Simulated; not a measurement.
# Run report: C2H8AlN, molecular dynamics (part 1 of 2)

C2H8AlN, computed with RKS PBE/6-31G*.

The geometry comes from this level: PBE0-D4/def2-TZVP. Figures and captions count atoms from 1; the log counts them from 0 in places.

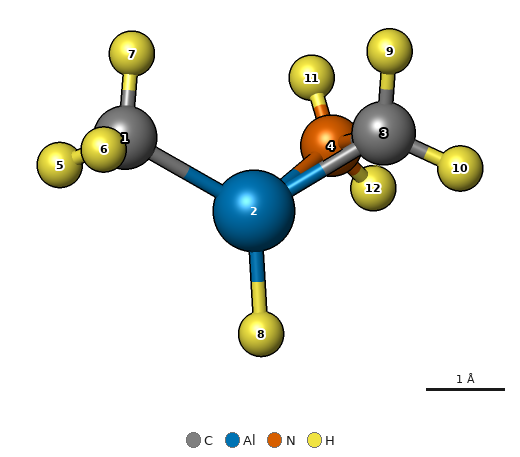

Figure 1. The structure as given in the input (ball-and-stick view, seen at a tilt; atoms are numbered from 1 in the order of the input). Sticks mark near contacts. Bond lengths as drawn: Al–C 1.95 to 1.96 Å, Al–H 1.59 Å, Al–N 2.00 Å, C–H 1.09 to 1.10 Å, C–N 1.53 Å and H–N 1.01 Å.

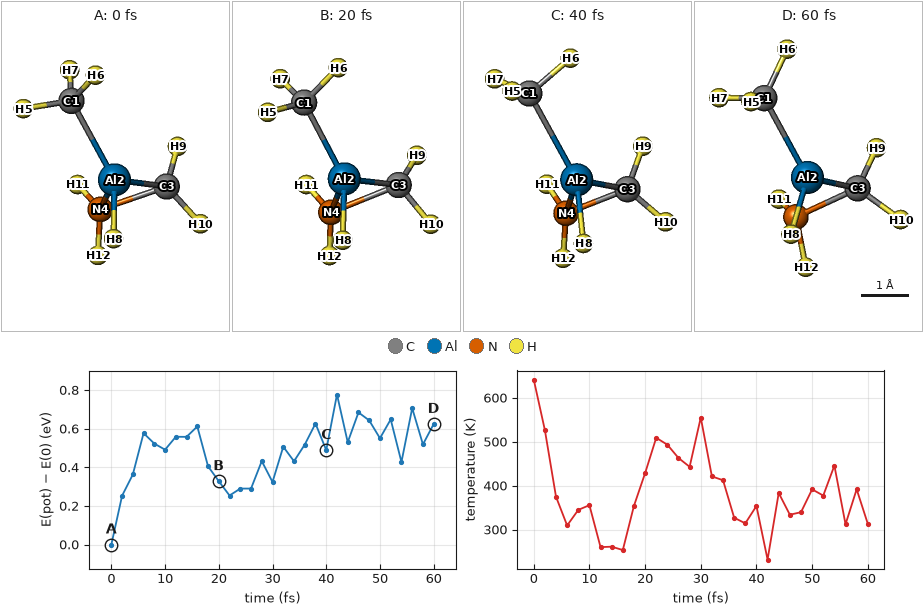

Figure 2. Frames of the molecular dynamics (ball-and-stick, seen at an oblique angle) above the curves, on which the letters mark them. The trajectory kept here has 31 frames over 60 fs. The temperature starts at 642 K, ranges from 232 to 642 K and averages 369 K over the second half. The potential energy ends 0.624 eV above its first value. After an unweighted best fit of the last frame on the first, the root-mean-square displacement is 0.60 Å, and H5 has moved furthest (1.17 Å).

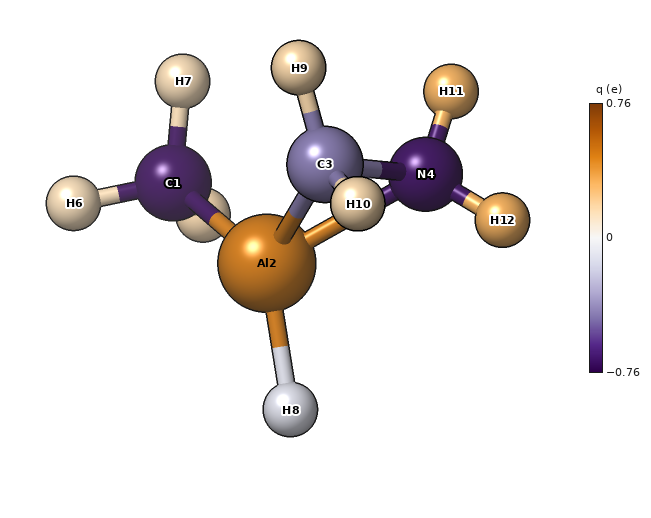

Figure 3. Mulliken charges, as the colour of each atom (ball-and-stick view, seen at a tilt; atoms are numbered from 1 in the order of the input). By element: C −0.73 to −0.42, Al +0.49, N −0.71 and H −0.11 to +0.33 e.

The input and output of the run follow.

### The input
```yaml
crystal:
  periodic: [false, false, false]
  atoms:
    - {symbol: C, position_ang: [-1.307231, 1.350471, -0.569905]}
    - {symbol: Al, position_ang: [-0.611600, -0.073902, 0.581703]}
    - {symbol: C, position_ang: [1.319412, -0.313570, 0.765406]}
    - {symbol: N, position_ang: [0.759216, -1.215094, -0.331447]}
    - {symbol: H, position_ang: [-2.153999, 1.010286, -1.173785]}
    - {symbol: H, position_ang: [-1.664259, 2.198260, 0.024207]}
    - {symbol: H, position_ang: [-0.545612, 1.739204, -1.253080]}
    - {symbol: H, position_ang: [-1.543530, -0.999700, 1.482371]}
    - {symbol: H, position_ang: [2.038665, 0.384962, 0.343661]}
    - {symbol: H, position_ang: [1.790239, -0.907510, 1.544771]}
    - {symbol: H, position_ang: [1.140149, -1.027969, -1.248350]}
    - {symbol: H, position_ang: [0.855549, -2.200638, -0.131450]}
basis:
  gaussian: {orbitals: "6-31G*"}
hamiltonian: {xc: {name: PBE}}
md: {timestep: 2 fs, n_steps: 30, ensemble: nvt_langevin, temperature: 700, initial_velocities: maxwell_boltzmann, friction: 0.01, seed: 106}
```

Launch command:
```bash
dft run in.yaml --threads 2 --pin off --events-out ev --progress --plain --max-ram 4352MiB
```

### Log
```
Functional definition: PBE
  name "PBE"
  cite "Perdew, Burke & Ernzerhof, Phys. Rev. Lett. 77, 3865 (1996) doi:10.1103/PhysRevLett.77.3865"
  parent pbe
  parameter kappa = 0.804
  parameter beta = 0.06672455060314922
  exchange = pbe_x(kappa = kappa, mu = beta*pi^2/3)
  correlation = pbe_c(beta = beta)
1078 factors; their error is unknown
mean field evaluation 1: about -10267.8524 eV, gradient 7.8e1 eV
mean field evaluation 2: about -10241.0002 eV, gradient 1.2e2 eV
mean field evaluation 4: about -10281.7012 eV, gradient 9.7e0 eV
mean field evaluation 8: about -10281.9157 eV, gradient 2.2e-1 eV
mean field evaluation 16: about -10281.8601 eV, gradient 2.6e-4 eV
mean field -10281.86007790 eV, -377.8513885678 hartree, gradient 3.1e-5 eV, S^2 0.000000; 0 other end points of the search recorded, 0 dependent functions left out
the calculation of the forces begins
reference -10281.86011909 eV, -377.8513900816 hartree; 20, 20 occupied and 60, 60 virtual orbitals, 1078 factors
md step     0: t =     0.00 fs  T =   641.7 K  F+E_penalty+E_count = -10281.86007790 eV  E_kin = 0.995302 eV  (26 SCF iters)
these checks for a lower state are left out or cut short: starts, cluster_reference, orbital_swaps, neighbouring_geometries, increment
1078 factors; their error is unknown
mean field -10281.60715941 eV, -377.8420939848 hartree, gradient 1.9e-5 eV, S^2 0.000000; 0 other end points of the search recorded, 0 dependent functions left out
the calculation of the forces begins
reference -10281.60720094 eV, -377.8420955110 hartree; 20, 20 occupied and 60, 60 virtual orbitals, 1078 factors
md step     1: t =     2.00 fs  T =   526.6 K  F+E_penalty+E_count = -10281.60715941 eV  E_kin = 0.816797 eV  (28 SCF iters)
[... from here on the SCF iterations and repeated set-up lines of each step are left out, up to the last step ...]
md step     2: t =     4.00 fs  T =   374.9 K  F+E_penalty+E_count = -10281.49722623 eV  E_kin = 0.581461 eV  (28 SCF iters)
md step     3: t =     6.00 fs  T =   309.4 K  F+E_penalty+E_count = -10281.28322483 eV  E_kin = 0.479967 eV  (28 SCF iters)
md step     4: t =     8.00 fs  T =   344.9 K  F+E_penalty+E_count = -10281.33722975 eV  E_kin = 0.534907 eV  (29 SCF iters)
md step     5: t =    10.00 fs  T =   355.6 K  F+E_penalty+E_count = -10281.36880785 eV  E_kin = 0.551639 eV  (28 SCF iters)
md step     6: t =    12.00 fs  T =   260.2 K  F+E_penalty+E_count = -10281.30195178 eV  E_kin = 0.403525 eV  (28 SCF iters)
md step     7: t =    14.00 fs  T =   261.1 K  F+E_penalty+E_count = -10281.30227730 eV  E_kin = 0.405061 eV  (28 SCF iters)
md step     8: t =    16.00 fs  T =   253.5 K  F+E_penalty+E_count = -10281.24854895 eV  E_kin = 0.393231 eV  (28 SCF iters)
md step     9: t =    18.00 fs  T =   354.1 K  F+E_penalty+E_count = -10281.45484782 eV  E_kin = 0.549234 eV  (27 SCF iters)
md step    10: t =    20.00 fs  T =   428.4 K  F+E_penalty+E_count = -10281.53196066 eV  E_kin = 0.664483 eV  (27 SCF iters)
md step    11: t =    22.00 fs  T =   509.0 K  F+E_penalty+E_count = -10281.60609278 eV  E_kin = 0.789551 eV  (27 SCF iters)
md step    12: t =    24.00 fs  T =   493.2 K  F+E_penalty+E_count = -10281.57017796 eV  E_kin = 0.765058 eV  (28 SCF iters)
md step    13: t =    26.00 fs  T =   463.0 K  F+E_penalty+E_count = -10281.57005984 eV  E_kin = 0.718156 eV  (27 SCF iters)
md step    14: t =    28.00 fs  T =   443.0 K  F+E_penalty+E_count = -10281.42794780 eV  E_kin = 0.687098 eV  (27 SCF iters)
md step    15: t =    30.00 fs  T =   555.0 K  F+E_penalty+E_count = -10281.53607628 eV  E_kin = 0.860913 eV  (27 SCF iters)
md step    16: t =    32.00 fs  T =   421.2 K  F+E_penalty+E_count = -10281.35337633 eV  E_kin = 0.653257 eV  (29 SCF iters)
md step    17: t =    34.00 fs  T =   412.4 K  F+E_penalty+E_count = -10281.42864432 eV  E_kin = 0.639641 eV  (27 SCF iters)
md step    18: t =    36.00 fs  T =   327.1 K  F+E_penalty+E_count = -10281.34249701 eV  E_kin = 0.507358 eV  (28 SCF iters)
md step    19: t =    38.00 fs  T =   314.2 K  F+E_penalty+E_count = -10281.23335545 eV  E_kin = 0.487429 eV  (28 SCF iters)
md step    20: t =    40.00 fs  T =   353.8 K  F+E_penalty+E_count = -10281.37097238 eV  E_kin = 0.548802 eV  (29 SCF iters)
md step    21: t =    42.00 fs  T =   231.8 K  F+E_penalty+E_count = -10281.08304748 eV  E_kin = 0.359563 eV  (29 SCF iters)
md step    22: t =    44.00 fs  T =   383.4 K  F+E_penalty+E_count = -10281.33025305 eV  E_kin = 0.594649 eV  (28 SCF iters)
md step    23: t =    46.00 fs  T =   333.9 K  F+E_penalty+E_count = -10281.17581332 eV  E_kin = 0.517933 eV  (28 SCF iters)
md step    24: t =    48.00 fs  T =   339.6 K  F+E_penalty+E_count = -10281.21729732 eV  E_kin = 0.526768 eV  (28 SCF iters)
md step    25: t =    50.00 fs  T =   391.6 K  F+E_penalty+E_count = -10281.30958911 eV  E_kin = 0.607447 eV  (27 SCF iters)
md step    26: t =    52.00 fs  T =   377.5 K  F+E_penalty+E_count = -10281.21200765 eV  E_kin = 0.585573 eV  (28 SCF iters)
md step    27: t =    54.00 fs  T =   445.8 K  F+E_penalty+E_count = -10281.43279299 eV  E_kin = 0.691472 eV  (28 SCF iters)
md step    28: t =    56.00 fs  T =   312.1 K  F+E_penalty+E_count = -10281.15379856 eV  E_kin = 0.484138 eV  (27 SCF iters)
md step    29: t =    58.00 fs  T =   391.8 K  F+E_penalty+E_count = -10281.34148125 eV  E_kin = 0.607712 eV  (28 SCF iters)
these checks for a lower state are left out or cut short: starts, cluster_reference, orbital_swaps, neighbouring_geometries, increment
1078 factors; their error is unknown
mean field -10281.23573812 eV, -377.8284445039 hartree, gradient 2.7e-5 eV, S^2 0.000000; 0 other end points of the search recorded, 0 dependent functions left out
the calculation of the forces begins
reference -10281.23577840 eV, -377.8284459844 hartree; 20, 20 occupied and 60, 60 virtual orbitals, 1078 factors
1078 factors; their error is unknown
mean field evaluation 256: about -10281.2934 eV, gradient 6.9e-1 eV
mean field -10281.23573812 eV, -377.8284445039 hartree, gradient 4.3e-5 eV, S^2 0.000000; 1 other end points of the search recorded, 0 dependent functions left out
the calculation of the forces begins
reference -10281.23577840 eV, -377.8284459844 hartree; 20, 20 occupied and 60, 60 virtual orbitals, 1078 factors
md step    30: t =    60.00 fs  T =   313.4 K  F+E_penalty+E_count = -10281.23573812 eV  E_kin = 0.486067 eV  (28 SCF iters)
Total energy: -10281.23577840 eV, -377.8284459844 hartree
Atom 0 at    -1.505821     1.306932    -0.659900 Å, force     0.969214     0.857504    -0.742895 eV/Å
Atom 1 at    -0.633417    -0.075142     0.506092 Å, force    -0.042889     0.254429    -0.455070 eV/Å
Atom 2 at     1.325306    -0.309982     0.746062 Å, force     0.278658     0.349109     1.014815 eV/Å
Atom 3 at     1.121167    -1.414314    -0.312671 Å, force     1.194068    -1.450581     0.863310 eV/Å
Atom 4 at    -2.565181     1.383339    -0.405649 Å, force    -0.425836    -0.113238     0.100329 eV/Å
Atom 5 at    -1.128222     2.401986    -0.723105 Å, force    -0.207657    -1.579094     0.110935 eV/Å
Atom 6 at    -1.459115     0.872151    -1.703606 Å, force    -0.108696     0.458420     0.503658 eV/Å
Atom 7 at    -1.745187    -1.073555     1.138093 Å, force     0.316160    -0.095662     0.100675 eV/Å
Atom 8 at     2.042561     0.493499     0.492654 Å, force    -0.267035    -0.142054    -0.642258 eV/Å
Atom 9 at     1.710762    -0.615636     1.768996 Å, force    -0.304025    -0.530459    -0.990739 eV/Å
Atom 10 at     1.788147    -1.394079    -1.166695 Å, force    -0.999142     0.091053     1.708915 eV/Å
Atom 11 at     1.290644    -2.361404     0.224072 Å, force    -0.402820     1.900572    -1.571673 eV/Å
Dipole moment:     0.606699    -0.189821    -0.087825 e Å
```

### Trajectory as extended XYZ (Å, eV, eV/Å), 31 frames, from step=0 to step=30
```
12
Properties=species:S:1:pos:R:3:forces:R:3 step=0 time_fs=0.0 energy=-10281.86008 temperature=641.7
C    -1.3072    1.3505   -0.5699    0.0270  -0.1014   0.0540
Al   -0.6116   -0.0739    0.5817   -0.3588   0.2354   0.1986
C     1.3194   -0.3136    0.7654    0.0554   0.0974   0.1490
N     0.7592   -1.2151   -0.3314   -0.0951   0.0668   0.0593
H    -2.1540    1.0103   -1.1738   -0.2690  -0.0920  -0.2023
H    -1.6643    2.1983    0.0242   -0.1086   0.2731   0.1740
H    -0.5456    1.7392   -1.2531    0.2238   0.1471  -0.2258
H    -1.5435   -0.9997    1.4824   -0.1283  -0.1657   0.1259
H     2.0387    0.3850    0.3437    0.2413   0.2366  -0.1486
H     1.7902   -0.9075    1.5448    0.1612  -0.2081   0.2702
H     1.1401   -1.0280   -1.2484    0.2080   0.0987  -0.5550
H     0.8555   -2.2006   -0.1315    0.0430  -0.5878   0.1007
12
Properties=species:S:1:pos:R:3:forces:R:3 step=1 time_fs=2.0 energy=-10281.60716 temperature=526.6
C    -1.3010    1.3328   -0.5556   -1.8911   0.7203   0.1068
Al   -0.6049   -0.0716    0.5637   -0.7460  -0.4003   0.9360
C     1.3277   -0.3012    0.7810   -0.1134   1.0230  -1.4292
N     0.7565   -1.2136   -0.3195   -0.7154   1.0870   0.9108
H    -2.2199    0.9776   -1.1261    0.7146   0.3088   0.4632
H    -1.6616    2.2299    0.0701    0.5425  -0.8987  -0.8119
H    -0.5821    1.6604   -1.3031    0.3298   0.4379  -0.2968
H    -1.5935   -1.0388    1.4862    0.3769   0.2783  -0.2754
H     2.0309    0.3976    0.2438   -0.2306  -0.5710   0.9798
H     1.7017   -0.8908    1.5854    0.8680  -0.4249   0.7275
H     1.1344   -0.9991   -1.2007    0.6748   0.3829  -1.7890
H     0.8235   -2.1825   -0.1729    0.1899  -1.9434   0.4783
12
Properties=species:S:1:pos:R:3:forces:R:3 step=2 time_fs=4.0 energy=-10281.49723 temperature=374.9
C    -1.3008    1.3178   -0.5363   -1.9352   0.7842  -0.6893
Al   -0.6007   -0.0718    0.5480   -0.8837  -0.8556   1.4456
C     1.3324   -0.2849    0.7885    0.0221  -0.1004  -0.4972
N     0.7531   -1.2113   -0.3047    0.1846  -0.6153  -0.8852
H    -2.2558    0.9617   -1.0561    0.8417   0.3013   0.4351
H    -1.6438    2.2105    0.0832    0.5859  -0.5907  -0.7230
H    -0.6093    1.5985   -1.3485   -0.0115   0.4385   0.1096
H    -1.6198   -1.0637    1.4839    0.6123   0.4825  -0.4346
H     2.0178    0.3755    0.1862    0.0448  -0.4548   1.4006
H     1.6543   -0.8992    1.6547    0.6179   0.5414  -0.4977
H     1.1538   -0.9450   -1.2183   -0.2456  -0.3891   0.2269
H     0.8096   -2.2384   -0.1914    0.1666   0.4579   0.1092
12
Properties=species:S:1:pos:R:3:forces:R:3 step=3 time_fs=6.0 energy=-10281.28322 temperature=309.4
C    -1.3070    1.3040   -0.5174   -0.6377  -0.2116  -1.8312
Al   -0.6008   -0.0751    0.5345   -0.7357  -1.1003   1.7420
C     1.3350   -0.2681    0.7924   -0.6399  -1.4252   0.7813
N     0.7515   -1.2130   -0.2904    0.7881  -1.2608  -2.0720
H    -2.2528    0.9524   -0.9752    0.0099  -0.0448  -0.0955
H    -1.6097    2.1519    0.0670    0.1160   1.1014   0.3531
H    -0.6338    1.5448   -1.3733   -0.2319   0.4308   0.4013
H    -1.6214   -1.0626    1.4717    0.6205   0.4631  -0.4036
H     2.0093    0.3322    0.1908    0.9074   0.3533   0.8707
H     1.6287   -0.8869    1.7017    0.4684   0.9707  -1.1495
H     1.1737   -0.8998   -1.2293   -0.8519  -1.0050   1.4204
H     0.8125   -2.2803   -0.2013    0.1869   1.7283  -0.0170
12
Properties=species:S:1:pos:R:3:forces:R:3 step=4 time_fs=8.0 energy=-10281.33723 temperature=344.9
C    -1.3150    1.2877   -0.5045    0.2514  -0.3196  -2.1418
Al   -0.6028   -0.0799    0.5231   -0.3409  -1.1275   1.8902
C     1.3359   -0.2565    0.7975   -1.3520  -1.5563   0.8037
N     0.7503   -1.2190   -0.2806    0.7143  -0.4409  -1.5099
H    -2.2523    0.9287   -0.9020   -0.8271  -0.2361  -0.5035
H    -1.5643    2.1423    0.0583   -0.0797   1.7132   0.7527
H    -0.6573    1.4956   -1.3847   -0.3111   0.4070   0.4128
H    -1.5973   -1.0491    1.4425    0.4299   0.2700  -0.2071
H     2.0394    0.3080    0.2393    1.3346   0.8040   0.2156
H     1.6136   -0.8348    1.7051    0.5432   0.4205  -0.5631
H     1.1691   -0.8966   -1.1879   -0.5706  -0.7218   0.6371
H     0.8299   -2.2587   -0.2175    0.2081   0.7875   0.2133
12
Properties=species:S:1:pos:R:3:forces:R:3 step=5 time_fs=10.0 energy=-10281.36881 temperature=355.6
C    -1.3219    1.2697   -0.5006   -0.4583   1.4184  -1.0765
Al   -0.6044   -0.0856    0.5158    0.1302  -0.9033   1.8753
C     1.3319   -0.2517    0.8030   -0.5520   0.0830  -0.9577
N     0.7478   -1.2277   -0.2762   -0.3284   1.1841   1.1087
H    -2.2790    0.8865   -0.8454   -0.6467   0.0838  -0.4166
H    -1.5201    2.2026    0.0696    0.1716  -0.1405  -0.3175
H    -0.6859    1.4588   -1.3882   -0.2155   0.3744   0.0791
H    -1.5593   -1.0276    1.4116    0.0883  -0.0554   0.1093
H     2.1235    0.3242    0.2997    0.0379  -0.0255   0.4306
H     1.6194   -0.7699    1.6868    0.6938  -0.6772   0.8051
H     1.1469   -0.9343   -1.1161    0.7405   0.5960  -2.2825
H     0.8584   -2.2047   -0.2336    0.3386  -1.9378   0.6427
12
Properties=species:S:1:pos:R:3:forces:R:3 step=6 time_fs=12.0 energy=-10281.30195 temperature=260.2
C    -1.3298    1.2565   -0.5036   -1.3029   2.1398  -0.2553
Al   -0.6049   -0.0918    0.5122    0.4068  -0.5105   1.7160
C     1.3260   -0.2482    0.8061    0.6552   0.8426  -1.1391
N     0.7431   -1.2328   -0.2673    0.4192   0.6220   0.6249
H    -2.3126    0.8484   -0.8129   -0.0879   0.5151  -0.2078
H    -1.4779    2.2510    0.0692    0.1031  -1.2923  -0.8557
H    -0.7189    1.4348   -1.3874    0.0722   0.3813  -0.4972
H    -1.5273   -1.0047    1.3937   -0.2634  -0.3844   0.4311
H     2.2067    0.3392    0.3790   -1.0799  -0.5932   0.2663
H     1.6585   -0.7317    1.6905    0.3745  -1.0117   0.9778
H     1.1522   -0.9587   -1.1215    0.5038   0.6343  -1.7874
H     0.9021   -2.2170   -0.2298    0.1993  -1.3429   0.7264
12
Properties=species:S:1:pos:R:3:forces:R:3 step=7 time_fs=14.0 energy=-10281.30228 temperature=261.1
C    -1.3403    1.2531   -0.5082   -1.3024   1.5149  -0.5767
Al   -0.6049   -0.0982    0.5111    0.3069  -0.2707   1.5916
C     1.3208   -0.2437    0.8057    1.5240  -0.0631   0.8168
N     0.7397   -1.2378   -0.2560    2.4475  -0.7673  -2.1137
H    -2.3413    0.8389   -0.7986    0.2557   0.7248  -0.0854
H    -1.4396    2.2435    0.0411   -0.1280  -0.9106  -0.5591
H    -0.7420    1.4212   -1.4055    0.0217   0.2704  -0.4719
H    -1.5142   -1.0076    1.3909   -0.3747  -0.4556   0.5183
H     2.2446    0.3241    0.4719   -1.0814  -0.3849  -0.3806
H     1.7130   -0.7389    1.7283   -0.5965  -0.3513  -0.4670
H     1.1721   -0.9633   -1.1984   -0.8320  -0.2950   1.2673
H     0.9486   -2.2727   -0.2006   -0.2407   0.9884   0.4605
12
Properties=species:S:1:pos:R:3:forces:R:3 step=8 time_fs=16.0 energy=-10281.24855 temperature=253.5
C    -1.3528    1.2538   -0.5147   -0.5742  -0.0716  -1.9516
Al   -0.6040   -0.1056    0.5128   -0.0320  -0.3413   1.5599
C     1.3178   -0.2409    0.8061    1.2168  -1.2379   2.1183
N     0.7468   -1.2485   -0.2531    2.6895  -1.0101  -2.2559
H    -2.3665    0.8605   -0.7864    0.2726   0.6904  -0.0557
H    -1.3979    2.2057   -0.0109   -0.3298   0.7012   0.3666
H    -0.7638    1.4106   -1.4522   -0.3707   0.0366   0.2022
H    -1.5267   -1.0370    1.3993   -0.1843  -0.2310   0.3208
H     2.2390    0.2910    0.5390   -0.2202   0.2754  -0.9965
H     1.7450   -0.7741    1.7493   -1.1898   0.1392  -1.2365
H     1.1606   -0.9742   -1.2239   -0.8899  -0.5123   1.7570
H     0.9789   -2.2928   -0.1547   -0.3880   1.5613   0.1713
12
Properties=species:S:1:pos:R:3:forces:R:3 step=9 time_fs=18.0 energy=-10281.45485 temperature=354.1
C    -1.3660    1.2507   -0.5292    0.1873  -0.2460  -2.3224
Al   -0.6035   -0.1122    0.5166   -0.3297  -0.5630   1.5349
C     1.3181   -0.2400    0.8100    0.4317  -1.6982   1.9075
N     0.7654   -1.2603   -0.2577    1.3296  -0.0463  -0.2693
H    -2.3875    0.9159   -0.7775   -0.1446   0.4255  -0.1091
H    -1.3579    2.2044   -0.0441   -0.2735   1.0005   0.5369
H    -0.7978    1.3957   -1.5067   -0.5753  -0.0909   0.7276
H    -1.5452   -1.0769    1.4185    0.0967   0.0834   0.0481
H     2.2286    0.2704    0.5579    0.4524   0.7294  -1.1949
H     1.7301   -0.8093    1.7196   -1.0694   0.1535  -0.8623
H     1.1100   -0.9901   -1.1843    0.0241  -0.0730  -0.1141
H     0.9968   -2.2578   -0.1156   -0.1292   0.3251   0.1170
```

The run behind this (12 atoms in its input) took 40 s of wall time on 2 threads of Intel Xeon Platinum 8223CL. The host was shared, so the time is rough. The program was a development build.
